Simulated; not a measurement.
# Mo_C in C (Fd-3m), charge −1

How does the lattice of C (Fd-3m) respond to Mo_C at charge −1, and which states lie at the filling edge? The model is a cell of 128 host atoms with 1 C taken out and 1 Mo put in.

Calculated with an electronic-structure code; plane-wave PAW DFT, PBEsol; relaxation and single points of a defect supercell at fixed charge in a uniform background.

## (1) The structure

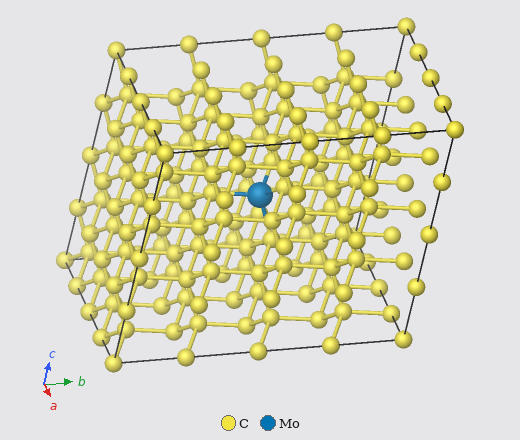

The cell as given, slightly off an axis (carbon yellow, molybdenum blue). Bonds to atoms that aren't drawn are left out. Some periodic images of atoms are drawn too.

The cell holds 128 atoms: 127 C and 1 Mo. Cell: a = 10.052 Å, b = 10.052 Å, c = 10.052 Å, α = 60.0°, β = 60.0°, γ = 60.0°. It derives from C (space group Fd-3m). Nearest the centre at fractional (0.500, 0.500, 0.500): Mo85 at 0.00 Å, C86 at 1.54 Å, C54 at 1.54 Å, C78 at 1.54 Å, C84 at 1.54 Å, C53 at 2.51 Å, C55 at 2.51 Å, C83 at 2.51 Å. The cell carries charge −1.

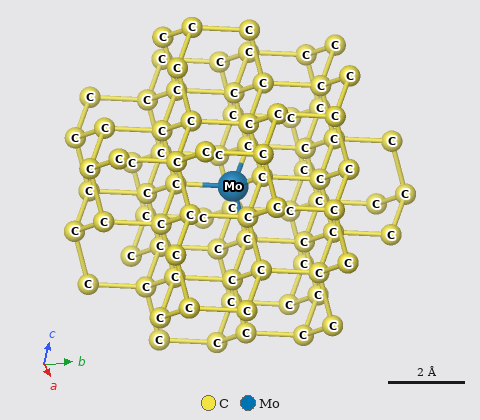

The atoms within 5 Å of the centre.

The host's dielectric constants go in as inputs: 5.87 for the electrons alone, 5.87 with the ions, from a response run on this crystal (DFPT, PBEsol) at that run's own cell.

The cell's shortest repeat is 10.1 Å.

The run is spin-polarised, with the moment locked to 1 μB.

## (2) Geometry, PBEsol

Each atom starts 0.05 Å or so off its site in a random direction: a symmetric start keeps its symmetry, and would miss off-centre moves and Jahn–Teller distortions. Forces are taken at one point at (¼, ¼, ¼). The cell holds 1 electron more than the neutral one, with a uniform background that keeps it neutral on the whole. The electron count is odd, so at least one spin is unpaired; this run locks the moment at 1 μB.

A first try with fixed occupations did not converge (112 cycles in all, 5.1 min). This run has a Fermi–Dirac width of 0.01 eV.

File qm1_M1.relax_smeared/input.yaml:

```yaml
crystal:
  lattice:
    - [0.0, 7.10752372, 7.10752372]
    - [7.10752372, 0.0, 7.10752372]
    - [7.10752372, 7.10752372, 0.0]
  atoms:
    - { symbol: C, position: [0.0, 0.0, 0.0] }
    - { symbol: C, position: [0.0625, 0.0625, 0.0625] }
[... 19 atom lines left out ...]
    - { symbol: C, position: [0.0625, 0.5625, 0.5625] }
[... 1 atom line left out ...]
    - { symbol: C, position: [0.0625, 0.5625, 0.8125] }
[... 21 atom lines left out ...]
    - { symbol: C, position: [0.3125, 0.3125, 0.5625] }
    - { symbol: C, position: [0.25, 0.25, 0.75] }
    - { symbol: C, position: [0.3125, 0.3125, 0.8125] }
[... 3 atom lines left out ...]
    - { symbol: C, position: [0.3125, 0.5625, 0.3125] }
    - { symbol: C, position: [0.25, 0.5, 0.5] }
    - { symbol: C, position: [0.3125, 0.5625, 0.5625] }
    - { symbol: C, position: [0.25, 0.5, 0.75] }
    - { symbol: C, position: [0.3125, 0.5625, 0.8125] }
[... 2 atom lines left out ...]
    - { symbol: C, position: [0.25, 0.75, 0.25] }
    - { symbol: C, position: [0.3125, 0.8125, 0.3125] }
    - { symbol: C, position: [0.25, 0.75, 0.5] }
    - { symbol: C, position: [0.3125, 0.8125, 0.5625] }
    - { symbol: C, position: [0.25, 0.75, 0.75] }
[... 6 atom lines left out ...]
    - { symbol: C, position: [0.5625, 0.0625, 0.5625] }
[... 1 atom line left out ...]
    - { symbol: C, position: [0.5625, 0.0625, 0.8125] }
[... 3 atom lines left out ...]
    - { symbol: C, position: [0.5625, 0.3125, 0.3125] }
    - { symbol: C, position: [0.5, 0.25, 0.5] }
    - { symbol: C, position: [0.5625, 0.3125, 0.5625] }
    - { symbol: C, position: [0.5, 0.25, 0.75] }
    - { symbol: C, position: [0.5625, 0.3125, 0.8125] }
[... 1 atom line left out ...]
    - { symbol: C, position: [0.5625, 0.5625, 0.0625] }
    - { symbol: C, position: [0.5, 0.5, 0.25] }
    - { symbol: C, position: [0.5625, 0.5625, 0.3125] }
    - { symbol: Mo, position: [0.5, 0.5, 0.5] }
    - { symbol: C, position: [0.5625, 0.5625, 0.5625] }
    - { symbol: C, position: [0.5, 0.5, 0.75] }
    - { symbol: C, position: [0.5625, 0.5625, 0.8125] }
[... 1 atom line left out ...]
    - { symbol: C, position: [0.5625, 0.8125, 0.0625] }
    - { symbol: C, position: [0.5, 0.75, 0.25] }
    - { symbol: C, position: [0.5625, 0.8125, 0.3125] }
    - { symbol: C, position: [0.5, 0.75, 0.5] }
    - { symbol: C, position: [0.5625, 0.8125, 0.5625] }
[... 7 atom lines left out ...]
    - { symbol: C, position: [0.8125, 0.0625, 0.5625] }
[... 4 atom lines left out ...]
    - { symbol: C, position: [0.75, 0.25, 0.25] }
    - { symbol: C, position: [0.8125, 0.3125, 0.3125] }
    - { symbol: C, position: [0.75, 0.25, 0.5] }
    - { symbol: C, position: [0.8125, 0.3125, 0.5625] }
    - { symbol: C, position: [0.75, 0.25, 0.75] }
[... 2 atom lines left out ...]
    - { symbol: C, position: [0.8125, 0.5625, 0.0625] }
    - { symbol: C, position: [0.75, 0.5, 0.25] }
    - { symbol: C, position: [0.8125, 0.5625, 0.3125] }
    - { symbol: C, position: [0.75, 0.5, 0.5] }
[... 5 atom lines left out ...]
    - { symbol: C, position: [0.75, 0.75, 0.25] }
[... 4 atom lines left out ...]
    - { symbol: C, position: [0.8125, 0.8125, 0.8125] }
  host:
    repeats: [4, 4, 4]
    atoms:
      - { symbol: C, position: [0.0, 0.0, 0.0] }
      - { symbol: C, position: [0.25, 0.25, 0.25] }
total_charge: -1
basis:
  ecutwfc: 420
  xc_grid: 2
hamiltonian:
  xc: pbesol
  pseudopotentials: { kind: paw, paw: { folder: soft_1 }, xc_functional: pbe }
kpoints:
  mp_grid: { grid: [1, 1, 1], shift: [0.25, 0.25, 0.25] }
magnetization:
  spin_polarized: true
  initial_magnetization: 1
  spin_locking: { lock_magnetization: hard }
scf:
  occupations: { method: fermi_dirac, width: 0.01 }
  max_iter: 100
output:
  forces: true
  charged_corrections:
    epsilon: 5.87
    static_epsilon: 5.87
    defect_position: [0.5, 0.5, 0.5]
relax:
  f_tol: 0.02
  max_steps: 80
  random_displacement: { amplitude: 0.05, seed: 6423 }
checkpoint:
  write: "../qm1_M1.relax_smeared.run"
  compress: false
  write_wavefunctions: true
  write_every: 100000
```

Command:

```console
$ dft run input.yaml --threads 4 --pin off --max-ram 7536MiB --backend cpu --events-out ev --progress --plain --runs-dir out
```

Numbers of over 12 decimals in the logs are rounded to 6 here.

Log:

```text
[... repeated set-up lines and file paths are left out, and long positions are rounded to six places ...]
Engine: dft, aarch64-unknown-linux-gnu
Pseudopotentials: kind: paw
Pseudopotential: C, paw, valence charge 4, recommended cutoff 420 eV (normal), soft_1/C.paw
Pseudopotential: Mo, paw, valence charge 14, recommended cutoff 420 eV (normal), soft_1/Mo.paw
Functional definition: PBEsol
  exchange = pbesol_x
  correlation = pbesol_c
Crystal: 128 atoms, lattice volume = 718.100 Å³
Basis set: ecut = 420 eV, 14163 PW (Γ), exchange–correlation on 144×144×144 points (8 copies of the dense FFT grid, shifted against one another)
Bands: 390, of which v1, the nominal top of the filled ones, is band 262 counted from 1 (261 counted from 0)
Symmetry: 1 space group operations
k-points: 1
Non-local potential: C, projectors of the file, l = 0: 2, l = 1: 2, l = 2: 1
Non-local potential: Mo, projectors of the file, l = 0: 3, l = 1: 2, l = 2: 2, l = 3: 1
PAW form: soft (Blöchl's): semilocal exchange-correlation on the pseudo side does not see the compensation charge
PAW frozen core: C, regenerated for the run's functional, and the local potential with it (the file was generated under x = pbe(κ = 0.804, μ = 0.219515), c = pbe(β = 0.066725))
PAW frozen core: Mo, regenerated for the run's functional, and the local potential with it (the file was generated under x = pbe(κ = 0.804, μ = 0.219515), c = pbe(β = 0.066725))
PAW one-centre angular grid: C, 110 points (default); XC on 64 Gauss nodes
PAW one-centre angular grid: Mo, 590 points (default); XC on 64 Gauss nodes
Initial density: superposition of atomic densities (chi_scale 0.1, normalization cell, long waves kept (reshape's long-wave potential 0.16 eV rms))
Starting moments: Σ|m| = 1 μB on 128 of 128 sites
Initial wavefunctions: pseudopotential atomic-orbital guess
Functional: x = pbesol(κ = 0.804, μ = 0.123457), c = pbesol(β = 0.046)
SCF iter   1: F=—  HF=-36218.199835 eV  |F-HF|=—  |Δ(HF+E_count)|=         —  Δρ=7.30e-2 (↑7.30e-2 ↓7.24e-2)  dr2=1.41e2  dr2_m=9.63e-3  M=1.000 μB ∫|m|=1.001 μB  β_m=0.30  ethr=3.10e-3  ⟨swp⟩=6.0  Hψ=3088  notcnv=0  defer=210
preconditioner: auto → Resta (q_TF=auto, 2.588 Å⁻¹)  ε∞=4.4  [insulator: Δε(μ)=0.126 eV  Ē_g=17.072 eV  σ=0.010 eV  W_gap=1.00  n_scr=180 (ndim 8)  ℏωp=31.4 eV  f_vac=0.000  D(μ)=0.37/eV (n_scr^D=0)  ε∞_Penn≈4.4]
spin=Collinear: Resta preconditioning applied to the charge; magnetization (m = ρ↑ − ρ↓) channel mixes plain (no charge-response kernel on spin).
SCF iter   2: F=—  HF=-36195.045118 eV  |F-HF|=—  |Δ(HF+E_count)|=    2.32e1  Δρ=5.21e-2 (↑5.20e-2 ↓5.21e-2)  dr2=5.93e1  dr2_m=1.20e-1  M=1.000 μB ∫|m|=1.012 μB  β_m=0.60  ethr=3.10e-3  ⟨swp⟩=3.0  Hψ=1499  notcnv=0  defer=238
SCF iter   3: F=—  HF=-36173.912537 eV  |F-HF|=—  |Δ(HF+E_count)|=    2.11e1  Δρ=1.23e-2 (↑1.17e-2 ↓1.23e-2)  dr2=3.46e0  dr2_m=3.62e-2  M=1.000 μB ∫|m|=1.136 μB  β_m=0.69  ethr=3.10e-3  ⟨swp⟩=2.5  Hψ=1437  notcnv=0  defer=238
SCF iter   4: F=—  HF=-36173.119006 eV  |F-HF|=—  |Δ(HF+E_count)|=   7.94e-1  Δρ=3.27e-3 (↑3.27e-3 ↓3.10e-3)  dr2=6.82e-1  dr2_m=5.00e-3  M=1.000 μB ∫|m|=1.114 μB  β_m=0.77  ethr=6.62e-4  ⟨swp⟩=2.5  Hψ=1439  notcnv=0  defer=238
SCF iter   5: F=—  HF=-36173.097458 eV  |F-HF|=—  |Δ(HF+E_count)|=   2.15e-2  Δρ=1.21e-3 (↑8.95e-4 ↓1.21e-3)  dr2=1.43e-1  dr2_m=6.83e-4  M=1.000 μB ∫|m|=1.089 μB  β_m=0.82  ethr=1.30e-4  ⟨swp⟩=3.5  Hψ=861  notcnv=0  defer=238
SCF iter   6: F=—  HF=-36173.073751 eV  |F-HF|=—  |Δ(HF+E_count)|=   2.37e-2  Δρ=1.33e-3 (↑4.34e-4 ↓1.33e-3)  dr2=1.72e-2  dr2_m=2.62e-3  M=1.000 μB ∫|m|=1.085 μB  β_m=0.80  ethr=2.72e-5  ⟨swp⟩=3.0  Hψ=1038  notcnv=0  defer=238
SCF iter   7: F=—  HF=-36173.071527 eV  |F-HF|=—  |Δ(HF+E_count)|=   2.22e-3  Δρ=6.76e-4 (↑1.77e-4 ↓6.76e-4)  dr2=4.17e-3  dr2_m=6.58e-4  M=1.000 μB ∫|m|=1.085 μB  β_m=0.73  ethr=3.29e-6  ⟨swp⟩=2.5  Hψ=1085  notcnv=0  defer=238
SCF iter   8: F=—  HF=-36173.070273 eV  |F-HF|=—  |Δ(HF+E_count)|=   1.25e-3  Δρ=1.10e-4 (↑5.87e-5 ↓1.10e-4)  dr2=1.34e-4  dr2_m=1.98e-5  M=1.000 μB ∫|m|=1.087 μB  β_m=0.73  ethr=7.98e-7  ⟨swp⟩=2.5  Hψ=1067  notcnv=0  defer=238
SCF iter   9: F=—  HF=-36173.070264 eV  |F-HF|=—  |Δ(HF+E_count)|=   9.72e-6  Δρ=2.98e-5 (↑1.80e-5 ↓2.98e-5)  dr2=6.57e-6  dr2_m=1.56e-6  M=1.000 μB ∫|m|=1.088 μB  β_m=0.84  ethr=1.91e-9  ⟨swp⟩=2.0  Hψ=2379  notcnv=0
SCF iter  10: F=—  HF=-36173.070266 eV  |F-HF|=—  |Δ(HF+E_count)|=   2.45e-6  Δρ=1.81e-5 (↑6.09e-6 ↓1.81e-5)  dr2=2.52e-6  dr2_m=5.27e-7  M=1.000 μB ∫|m|=1.089 μB  β_m=0.80  ethr=1.26e-9  ⟨swp⟩=3.5  Hψ=1837  notcnv=0
SCF iter  11: F=—  HF=-36173.070266 eV  |F-HF|=—  |Δ(HF+E_count)|=   1.50e-7  Δρ=6.33e-6 (↑1.34e-6 ↓6.33e-6)  dr2=2.08e-7  dr2_m=7.05e-8  M=1.000 μB ∫|m|=1.089 μB  β_m=0.90  ethr=4.81e-10  ⟨swp⟩=3.5  Hψ=1589  notcnv=0
SCF iter  12: F=-36173.070266 eV  HF=-36173.070266 eV  |F-HF|=1.40e-8  |Δ(HF+E_count)|=   1.15e-8  Δρ=2.39e-6 (↑5.85e-7 ↓2.39e-6)  dr2=3.30e-8  dr2_m=9.48e-9  M=1.000 μB ∫|m|=1.089 μB  ethr=3.97e-11  ⟨swp⟩=2.5  Hψ=1313  notcnv=0
SCF 1 converged in 12 iterations: F = -36173.070266 eV  dr2 = 3.30e-8
  greatest PAW one-centre occupation: 1.014 electrons in one spin orbital (limit 2), on the Mo atom at site 84 (counted from 0), in its partial waves of l = 1
relax step   1: F+E_penalty+E_count = -36173.07026595 eV  Δ(F+E_penalty+E_count) = +0.000e0 eV  max|allowed force component| = 1.607e1 eV/Å  Δτ_max = 0.0000 Å  (12 SCF iters, dr2 threshold 1.00e-5 eV, accepted)
[... the SCF cycles and remarks between the steps are left out from here to the last step ...]
relax step   2: F+E_penalty+E_count = -36188.67036034 eV  Δ(F+E_penalty+E_count) = -1.560e1 eV  max|allowed force component| = 6.368e0 eV/Å  Δτ_max = 0.1948 Å  (12 SCF iters, dr2 threshold 1.00e-4 eV, accepted)
relax step   3: F+E_penalty+E_count = -36191.66279931 eV  Δ(F+E_penalty+E_count) = -2.992e0 eV  max|allowed force component| = 2.879e-1 eV/Å  Δτ_max = 0.1329 Å  (9 SCF iters, dr2 threshold 1.00e-4 eV, accepted)
relax step   4: F+E_penalty+E_count = -36191.67871881 eV  Δ(F+E_penalty+E_count) = -1.592e-2 eV  max|allowed force component| = 5.058e-2 eV/Å  Δτ_max = 0.0088 Å  (7 SCF iters, dr2 threshold 5.18e-6 eV, accepted)
relax step   5: F+E_penalty+E_count = -36191.67950367 eV  Δ(F+E_penalty+E_count) = -7.849e-4 eV  max|allowed force component| = 3.461e-2 eV/Å  Δτ_max = 0.0021 Å  (8 SCF iters, accepted)
relax step   6: F+E_penalty+E_count = -36191.67964279 eV  Δ(F+E_penalty+E_count) = -1.391e-4 eV  max|allowed force component| = 1.472e-2 eV/Å  Δτ_max = 0.0019 Å  (8 SCF iters, accepted)
relax step   7: F+E_penalty+E_count = -36191.67966888 eV  Δ(F+E_penalty+E_count) = -2.609e-5 eV  max|allowed force component| = 5.536e-3 eV/Å  Δτ_max = 0.0011 Å  (7 SCF iters, accepted)
SCF iter   1: F=—  HF=-36191.679676 eV  |F-HF|=—  |Δ(HF+E_count)|=         —  Δρ=2.64e-5 (↑2.22e-5 ↓2.64e-5)  dr2=6.53e-6  dr2_m=1.04e-6  M=1.000 μB ∫|m|=1.124 μB  β_m=0.30  ethr=1.30e-8  ⟨swp⟩=5.0  Hψ=1803  notcnv=0  defer=244
SCF iter   2: F=—  HF=-36191.679675 eV  |F-HF|=—  |Δ(HF+E_count)|=   5.87e-7  Δρ=1.81e-5 (↑1.54e-5 ↓1.81e-5)  dr2=2.68e-6  dr2_m=5.31e-7  M=1.000 μB ∫|m|=1.124 μB  β_m=0.58  ethr=1.25e-9  ⟨swp⟩=2.0  Hψ=1419  notcnv=0  defer=244
iter 3 did not close the SCF: its close was put off for a magnetic moment that had not settled (scf_convergence_deferred on its scf_iter line)
SCF iter   3: F=-36191.679675 eV  HF=-36191.679675 eV  |F-HF|=3.64e-11  |Δ(HF+E_count)|=   1.26e-7  Δρ=3.96e-6 (↑2.60e-6 ↓3.96e-6)  dr2=8.62e-8  dr2_m=3.14e-8  M=1.000 μB ∫|m|=1.124 μB  β_m=0.66  ethr=1.91e-11  ⟨swp⟩=3.0  Hψ=2386  notcnv=0
iter 4 did not close the SCF: its close was put off for a magnetic moment that had not settled (scf_convergence_deferred on its scf_iter line)
SCF iter   4: F=-36191.679675 eV  HF=-36191.679675 eV  |F-HF|=1.34e-9  |Δ(HF+E_count)|=   1.87e-8  Δρ=7.69e-7 (↑5.37e-7 ↓7.69e-7)  dr2=5.63e-9  dr2_m=1.31e-9  M=1.000 μB ∫|m|=1.124 μB  β_m=0.74  ethr=1.65e-11  ⟨swp⟩=2.0  Hψ=2113  notcnv=0
iter 5 did not close the SCF: its close was put off for a magnetic moment that had not settled (scf_convergence_deferred on its scf_iter line)
SCF iter   5: F=-36191.679675 eV  HF=-36191.679675 eV  |F-HF|=2.43e-9  |Δ(HF+E_count)|=   1.55e-9  Δρ=8.36e-7 (↑2.48e-7 ↓8.36e-7)  dr2=5.07e-9  dr2_m=1.25e-9  M=1.000 μB ∫|m|=1.124 μB  β_m=0.74  ethr=1.08e-12  ⟨swp⟩=1.0  Hψ=1858  notcnv=0
SCF iter   6: F=-36191.679675 eV  HF=-36191.679675 eV  |F-HF|=1.38e-10  |Δ(HF+E_count)|=  1.02e-10  Δρ=3.95e-7 (↑5.70e-8 ↓3.95e-7)  dr2=6.92e-10  dr2_m=2.92e-10  M=1.000 μB ∫|m|=1.124 μB  ethr=1.00e-12  ⟨swp⟩=1.0  Hψ=1850  notcnv=0
SCF 8 converged in 6 iterations: F = -36191.679675 eV  dr2 = 6.92e-10
relax step   8: F+E_penalty+E_count = -36191.67967526 eV  Δ(F+E_penalty+E_count) = -6.371e-6 eV  max|allowed force component| = 1.756e-3 eV/Å  Δτ_max = 0.0007 Å  (6 SCF iters, accepted)
NSCF: frozen V_eff on 1 k-points
the band table was solved once a step of the walk had ended and its energy, with any forces and stress, was formed, with the checks that follow a solve (3400 applications of the Hamiltonian). They found nothing against the state; [...]
SCF converged after 6 iterations
Stability checked in part: among states of this total moment the steps that led to this state did not find it unstable. No probe was made; neither looks for a lower state of another moment (fixed_total_moment; see scf.lower_state_search)
Magnetization: 1.0000 μB (262.0000 up, 261.0000 down)
Absolute magnetization: 1.1249 μB (∫|ρ↑−ρ↓|, with the PAW one-centre terms)
Spin contamination: 0.0032 ħ² per cell (⟨S²⟩ above its minimum at these occupations)
Per-site moments (μB) at R_I (Å): [(1.6038142100336036e-8, 0.634496), (-3.685984321502669e-5, 0.634088), (-2.6563752158393515e-5, 0.634031), [... 125 left out ...]
Free energy (F): -36191.679675 eV
Harris-Foulkes:  -36191.679675 eV  (|F-HF|=1.38e-10)
Internal energy: -36191.679098 eV  (E = F + TS)
E sigma→0 (E₀):  -36191.679386 eV
Entropy (-TS):   -0.000578 eV (-0.005 meV/atom)
Fermi energy:    16.923362 (↑ 17.450837, ↓ 16.923362) eV
--- Per-component energies (eV) ---
  E_band       = 2330.965053
  E_kinetic    = 11963.210384
  E_local      = -8037.059533  (includes V_loc(G=0)·N_el)
  E_nonlocal   = 3087.868973
  E_hartree    = 2106.079882
  E_xc         = -6233.316177
  E_vxc        = -7726.763483  (∫ρ·V_xc dr)
  E_paw        = -15368.342060  (= ΣΔE_a)
  E_vpaw       = -1168.453723  (= ΣTr[D̂ρ^β])
  E_aug_tail   = 0.002664  (compensation charges beyond the density's cutoff)
  E_ewald      = -23713.012292
  E_core_change = 2.889062  (= ΣΔE_core)
  E_smearing   = -0.000578  (= −TS)
  E_closure    = -0.000000  (closes the sum)
  E_deformation_potential = -22.264215  (in the stress; not in F)
  Σ components = -36191.679675   (vs F -36191.679675, Δ=0.00e0)
--- Forces (eV/Å), atoms counted from 1 ---
  atom   1  C     -0.00020240    -0.00004597     0.00001593
  atom   2  C     -0.00002329    -0.00012840     0.00022612
  [... 50 atoms left out ...]
  atom  53  C      0.00073533    -0.00032080     0.00014783
  atom  54  C     -0.00100404     0.00099731    -0.00033538
  atom  55  C     -0.00053717    -0.00028999     0.00088046
  [... 5 atoms left out ...]
  atom  61  C      0.00044572    -0.00057507    -0.00020446
  [... 16 atoms left out ...]
  atom  78  C     -0.00035588     0.00009806     0.00005141
  atom  79  C      0.00022663    -0.00043495    -0.00007312
  [... 4 atoms left out ...]
  atom  84  C      0.00040050    -0.00104286    -0.00073592
  atom  85  Mo     0.00175548     0.00096432     0.00079623
  atom  86  C      0.00046828     0.00018344     0.00072254
  atom  87  C      0.00070523     0.00039701     0.00010703
  [... 41 atoms left out ...]
  max |Σ_I F_I| component: 4.15e-6 eV/Å
--- Charged-cell corrections in eV (Makov–Payne, q = -1.000 e, ε = 5.870) ---
  F (periodic)     = -36191.679675  (uncorrected; the corrections below are reported, never added to it)
  E_corr1          = +0.395605  (monopole, q²α_M/2εL)
  F Makov-Payne    = -36191.284070  (F + E_corr1; no measured alignment; for a localised charge, not one spread in a band: unchecked)
  no potential alignment in this run, which stands beside a crystal: run the host's input off dft write-host-input, and read the two finished runs by dft place-levels (neither reads a slab, a wire or a sheet, whose cell leaves a vacuum)
--- Band table (eV) ---
  k-point 0 ↑: bands = ["-43.3634", "-18.5597", "-17.9281", "-17.9123", [... 382 left out ...] "24.6652", "24.7857", "24.7919", "24.7973"]
  k-point 0 ↓: bands = ["-42.9171", "-17.7800", "-17.5965", "-17.5786", [... 382 left out ...] "24.6693", "24.7941", "24.7952", "24.8049"]
--- Relaxed structure (8 steps of the walk, 8 accepted, 0 SCFs on fresh bases) ---
  F+E_penalty+E_count = -36191.67967526 eV   max|allowed force component| = 1.756e-3 eV/Å
  atoms:
    - { symbol: C, position: [-0.000111, 0.000449, 1.0041869400451961e-5] }
    - { symbol: C, position: [0.062571, 0.062946, 0.062508] }
    [... 50 atoms left out ...]
    - { symbol: C, position: [0.244348, 0.501625, 0.501190] }
    - { symbol: C, position: [0.275634, 0.575741, 0.575299] }
    - { symbol: C, position: [0.242820, 0.502252, 0.754425] }
    [... 5 atoms left out ...]
    - { symbol: C, position: [0.242828, 0.754859, 0.501814] }
    [... 16 atoms left out ...]
    - { symbol: C, position: [0.575111, 0.274607, 0.575014] }
    - { symbol: C, position: [0.500818, 0.244915, 0.753400] }
    [... 4 atoms left out ...]
    - { symbol: C, position: [0.575121, 0.575452, 0.274169] }
    - { symbol: Mo, position: [0.501406, 0.499642, 0.499205] }
    - { symbol: C, position: [0.574355, 0.575966, 0.575525] }
    - { symbol: C, position: [0.500932, 0.502680, 0.754628] }
    [... 41 atoms left out ...]
```

Run time: 5.4 min. Hardware: 4 threads of Arm Neoverse V2, shared host; peak memory 3.4 GiB; 21 min of CPU time.

(Part 1 of 2 ends here.)

[Logs are printed without paths, hosts, clocks, repeated set-up lines and the standing remarks that a program may print on its own settings, such as how far it seeks lower states.]

[Hosts, paths, dates, database ids (printed as entryN), source tags and the programs' standing remarks are cut or masked in the printed files.]

[A defect's name tells the site on which it was built; relaxed atoms can leave that site.]

[For some hosts the program warned that the k-mesh of the response run may be too coarse for force constants and the static dielectric constant; such warnings are not shown here.]
